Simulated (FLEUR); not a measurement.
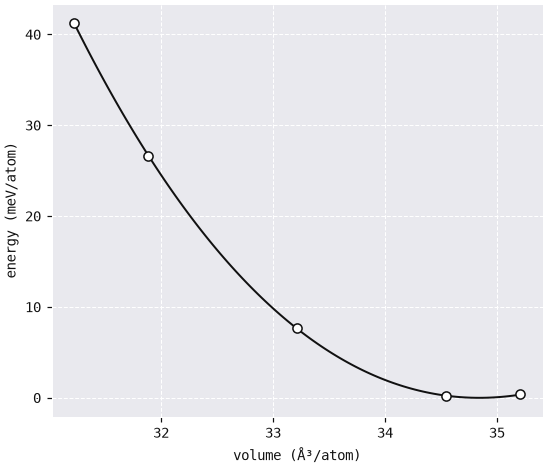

The figure shows the energy against volume for Gd, space group Im-3m (No. 229).

The given structure:
```
Gd
1.0
    -2.02500    2.02500    2.02500
     2.02500   -2.02500    2.02500
     2.02500    2.02500   -2.02500
Gd
1
Direct
  0.00000 0.00000 0.00000
```

How it was computed, with FLEUR MaX-R8.1 (later development tree): all-electron LAPW DFT, collinear spins; energies at scaled volumes of the given cell, shape and fractions fixed, counted from the fit's minimum, third-order Birch-Murnaghan fit. Level: RPBE, collinear spin.

```csv
setting,value
k mesh,9×9×9
occupations,Fermi–Dirac
smearing width,0.05 eV
potentials,all electron
program settings,"basis FLAPW, kmax 4.1 1/bohr"
```

### How stiff is the solid, and where is its volume at rest?

A third-order Birch–Murnaghan fit gives V0 = 34.84 Å³/atom, B0 = 29.9 GPa and B′ = 3.5.
